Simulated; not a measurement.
# [NO3]− (nitrate) at 6 levels

Aim: a comparison of 6 runs (HF/STO-3G, B3LYP/STO-3G, PBE0/STO-3G, UPBE/STO-3G, r2SCAN0/STO-3G, revPBE/STO-3G) of [NO3]− (nitrate). 

Program for the calculation: unnamed code.

9 further runs of the same task are left out: 7 that didn't finish, 2 set aside as unsound or not needed.

**Experimental background.**

Infrared spectroscopy of nitrate enclosed in a cationic sodium tert-butoxide cage, [Na₁₃(OtBu)₁₂]⁺, gives the antisymmetric stretch at 1401 cm⁻¹ and the out-of-plane bend at 834 cm⁻¹ [2]. With ¹⁵N these bands move down to 1369 and 815 cm⁻¹, which confirms their origin [2]. The shifts of 32 and 19 cm⁻¹ test the calculated motion of nitrogen in each mode.

Infrared spectra of UV-photolysed ices, NH₃/O₂ and a water-poor H₂O/CO₂/NH₃/O₂ mixture, show two strong nitrate bands at 1385 and 1335 cm⁻¹ once heating to 160 K has driven off the ammonia; they almost vanish in water-dominated ices [1]. In the free, trigonal planar ion the antisymmetric stretch is doubly degenerate, so the pair probably reflects a degeneracy lifted by the surroundings. A calculation on the isolated ion gives one frequency here, not two.

Raman spectroscopy of the caged ion places the symmetric stretch at 1076 cm⁻¹, unchanged by ¹⁵N [2], as expected for a mode in which nitrogen stays at rest.

All these are observed fundamentals of an ion in contact with its neighbours. Anharmonicity puts the harmonic frequencies of the stretches higher, by roughly 1 to 3%.

Sources

[1] "Origin of the 6.85 micron band near young stellar objects: The ammonium ion (NH4+) revisited" (2002, arXiv:astro-ph/0212230)
[2] "Endohedral Mixed Aggregates: Sodium Alkoxide Cages with Organic or Inorganic Central Anions and Variable Hull" (2021, doi:10.1002/chem.202100912)

The runs below aren't set against these values.

## 1. The molecule

[NO3]−: 4 atoms, total charge -1, spin state singlet. SMILES: `O=[N+]([O-])[O-]`. The O3–N2 distance was set to 1.870 Å, away from the relaxed value.

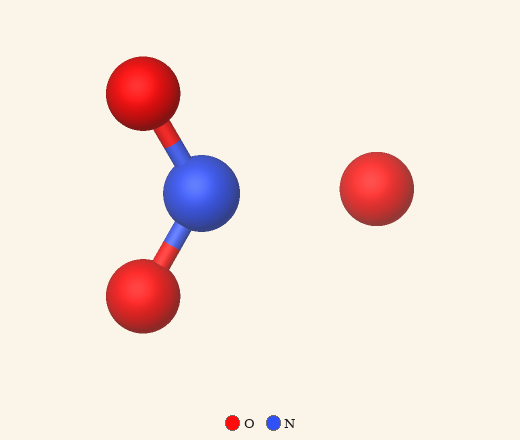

The structure, seen from a chosen angle (oxygen red, nitrogen blue).

## 2. The energy at HF/STO-3G (run 1)

The input, run.yaml:

```yaml
crystal:
  periodic: [false, false, false]
  atoms:
    - {symbol: O, position_ang: [0.061293, 1.080736, 1.244094]}
    - {symbol: N, position_ang: [-0.235227, 0.556696, 0.152564]}
    - {symbol: O, position_ang: [0.470440, -1.113360, -0.305120]}
    - {symbol: O, position_ang: [-1.002177, 1.146026, -0.633856]}
basis:
  gaussian: {orbitals: STO-3G}
total_charge: -1
hamiltonian: {xc: hf}
accuracy: high
```

The run is started by

```console
$ dft run run.yaml --threads 1 --pin off --max-ram 3480MiB --events-out events.jsonl --progress --plain --runs-dir runs
```

Output:

```text
Warning: RAYON_NUM_THREADS=1 ignored (pool sized by the plan → 1); use --threads N
Functional definition: HF
  name "HF"
  exchange = exact_x
  correlation = 0
368 factors; integrals over basis functions are off by at most 4.4e-8 eV
mean field evaluation 1: about -7460.3809 eV, gradient 6.4e1 eV
mean field evaluation 2: about -7460.5131 eV, gradient 6.4e1 eV
mean field evaluation 4: about -7468.6228 eV, gradient 4.2e1 eV
mean field evaluation 8: about -7480.3250 eV, gradient 2.6e-1 eV
mean field evaluation 16: about -7480.2946 eV, gradient 3.6e-8 eV
mean field evaluation 32: about -7453.7543 eV, gradient 3.2e1 eV
mean field -7480.29459955 eV, -274.8957562077 hartree, gradient 3.6e-8 eV, S^2 0.000000; 0 other end points of the search recorded, 0 dependent functions left out
reference -7480.29459955 eV, -274.8957562077 hartree; 16, 16 occupied and 4, 4 virtual orbitals, 368 factors
Total energy: -7480.29459955 eV, -274.8957562077 hartree
```

Run time: 0.12 s. Hardware: 1 thread of Arm Neoverse V1, shared host.

## 3. The energy at B3LYP/STO-3G (run 2)

The input, job.yaml:

```yaml
crystal:
  periodic: [false, false, false]
  atoms:
    - {symbol: O, position_ang: [0.061293, 1.080736, 1.244094]}
    - {symbol: N, position_ang: [-0.235227, 0.556696, 0.152564]}
    - {symbol: O, position_ang: [0.470440, -1.113360, -0.305120]}
    - {symbol: O, position_ang: [-1.002177, 1.146026, -0.633856]}
basis:
  gaussian: {orbitals: STO-3G}
total_charge: -1
hamiltonian: {xc: {name: B3LYP}}
accuracy: high
```

The run is started by

```console
$ dft run job.yaml --threads 1 --pin off --max-ram 3480MiB --events-out events.jsonl --progress --plain --runs-dir runs
```

Output:

```text
Warning: RAYON_NUM_THREADS=1 ignored (pool sized by the plan → 1); use --threads N
Functional definition: B3LYP
  name "B3LYP"
  parameter a0 = 0.2
  parameter ax = 0.72
  parameter ac = 0.81
  exchange = (1 - a0 - ax)*slater_x + ax*b88_x + a0*exact_x
  correlation = (1 - ac)*vwn_rpa_c + ac*lyp_c
368 factors; integrals over basis functions are off by at most 4.4e-8 eV
mean field evaluation 1: about -7499.8381 eV, gradient 6.2e1 eV
mean field evaluation 2: about -7271.8950 eV, gradient 8.0e1 eV
mean field evaluation 4: about -7488.7250 eV, gradient 4.5e1 eV
mean field evaluation 8: about -7515.7491 eV, gradient 2.6e-1 eV
mean field -7515.74948281 eV, -276.1986991354 hartree, gradient 6.1e-8 eV, S^2 0.000000; 0 other end points of the search recorded, 0 dependent functions left out
reference -7515.74950120 eV, -276.1986998110 hartree; 16, 16 occupied and 4, 4 virtual orbitals, 368 factors
Total energy: -7515.74950120 eV, -276.1986998110 hartree
```

Wall time 1.2 s (1 thread of Arm Neoverse V1, shared host); peak memory 0.09 GiB.

## 4. The energy at PBE0/STO-3G (run 3)

The input, run.yaml:

```yaml
crystal:
  periodic: [false, false, false]
  atoms:
    - {symbol: O, position_ang: [0.061293, 1.080736, 1.244094]}
    - {symbol: "N", position_ang: [-0.235227, 0.556696, 0.152564]}
    - {symbol: O, position_ang: [0.470440, -1.113360, -0.305120]}
    - {symbol: O, position_ang: [-1.002177, 1.146026, -0.633856]}
basis:
  gaussian: {orbitals: STO-3G}
total_charge: -1
hamiltonian: {xc: pbe0}
accuracy: high
```

The run is started by

```console
$ dft run run.yaml --threads 1 --pin off --max-ram 3480MiB --events-out events.jsonl --progress --plain --runs-dir runs
```

Output:

```text
Warning: RAYON_NUM_THREADS=1 ignored (pool sized by the plan → 1); use --threads N
Functional definition: PBE0
  name "PBE0"
  parameter a = 0.25
  parameter kappa = 0.804
  parameter beta = 0.06672455060314922
  exchange = (1 - a)*pbe_x(kappa = kappa, mu = beta*pi^2/3) + a*exact_x
  correlation = pbe_c(beta = beta)
368 factors; integrals over basis functions are off by at most 4.4e-8 eV
mean field evaluation 1: about -7493.4230 eV, gradient 6.1e1 eV
mean field evaluation 2: about -7267.2965 eV, gradient 8.4e1 eV
mean field evaluation 4: about -7484.2786 eV, gradient 4.7e1 eV
mean field evaluation 8: about -7509.2822 eV, gradient 2.7e-1 eV
mean field -7509.28264451 eV, -275.9610472111 hartree, gradient 6.8e-8 eV, S^2 0.000000; 0 other end points of the search recorded, 0 dependent functions left out
reference -7509.28264516 eV, -275.9610472349 hartree; 16, 16 occupied and 4, 4 virtual orbitals, 368 factors
Total energy: -7509.28264516 eV, -275.9610472349 hartree
```

Wall time 1.2 s (1 thread of Arm Neoverse V1, shared host).

Runs 4 to 5 aren't shown in full; the table further down has their settings and results.

## 5. The energy at revPBE/STO-3G (run 6)

The input, molecule.yaml:

```yaml
crystal:
  periodic: [false, false, false]
  atoms:
    - {symbol: O, position_ang: [0.061293, 1.080736, 1.244094]}
    - {symbol: N, position_ang: [-0.235227, 0.556696, 0.152564]}
    - {symbol: O, position_ang: [0.470440, -1.113360, -0.305120]}
    - {symbol: O, position_ang: [-1.002177, 1.146026, -0.633856]}
basis:
  gaussian:
    orbitals: STO-3G
total_charge: -1
magnetization:
  spin_polarized: false
hamiltonian:
  xc: {name: revPBE}
accuracy: high
```

The run is started by

```console
$ dft run molecule.yaml --threads 1 --pin off --max-ram 3480MiB --events-out events.jsonl --progress --plain --runs-dir runs
```

Output:

```text
Warning: RAYON_NUM_THREADS=1 ignored (pool sized by the plan → 1); use --threads N
Functional definition: revPBE
  name "revPBE"
  parameter kappa = 1.245
[... 1 set-up line as earlier in the session ...]
  exchange = pbe_x(kappa = kappa, mu = beta*pi^2/3)
[... 1 set-up line as earlier in the session ...]
368 factors; integrals over basis functions are off by at most 4.4e-8 eV
mean field evaluation 1: about -7500.9347 eV, gradient 5.9e1 eV
mean field evaluation 2: about -7267.1561 eV, gradient 7.0e1 eV
mean field evaluation 4: about -7484.0648 eV, gradient 3.9e1 eV
mean field evaluation 8: about -7515.6368 eV, gradient 2.4e-1 eV
mean field evaluation 16: about -7504.0414 eV, gradient 2.4e1 eV
mean field -7515.63704223 eV, -276.1945670200 hartree, gradient 4.2e-8 eV, S^2 0.000000; 0 other end points of the search recorded, 0 dependent functions left out
reference -7515.63704330 eV, -276.1945670596 hartree; 16, 16 occupied and 4, 4 virtual orbitals, 368 factors
Total energy: -7515.63704330 eV, -276.1945670596 hartree
```

Wall time 1.1 s (1 thread of Arm Neoverse V1, shared host); peak memory 0.09 GiB.

## 6. The series

| run | level | energy (Eh) | wall time |
| --- | --- | --- | --- |
| 1 | HF/STO-3G | -274.895756 | 0.12 s |
| 2 | B3LYP/STO-3G | -276.198700 | 1.2 s |
| 3 | PBE0/STO-3G | -275.961047 | 1.2 s |
| 4 | UPBE/STO-3G | -275.964351 | 13 s |
| 5 | r2SCAN0/STO-3G | -276.091953 | 2.6 s |
| 6 | revPBE/STO-3G | -276.194567 | 1.1 s |

## 7. Outcome

```
           quantity          value
run 6: total energy  -276.19457 Eh
```

**Reading.** Totals of different functionals can't be ranked against each other. In runs 1, 2, 3, 4, 5, 6 the basis is minimal, so the values are rough. Spin contamination of the reference: run 4 ⟨S²⟩ = 0.23. All runs together took 19 s, the longest 13 s.
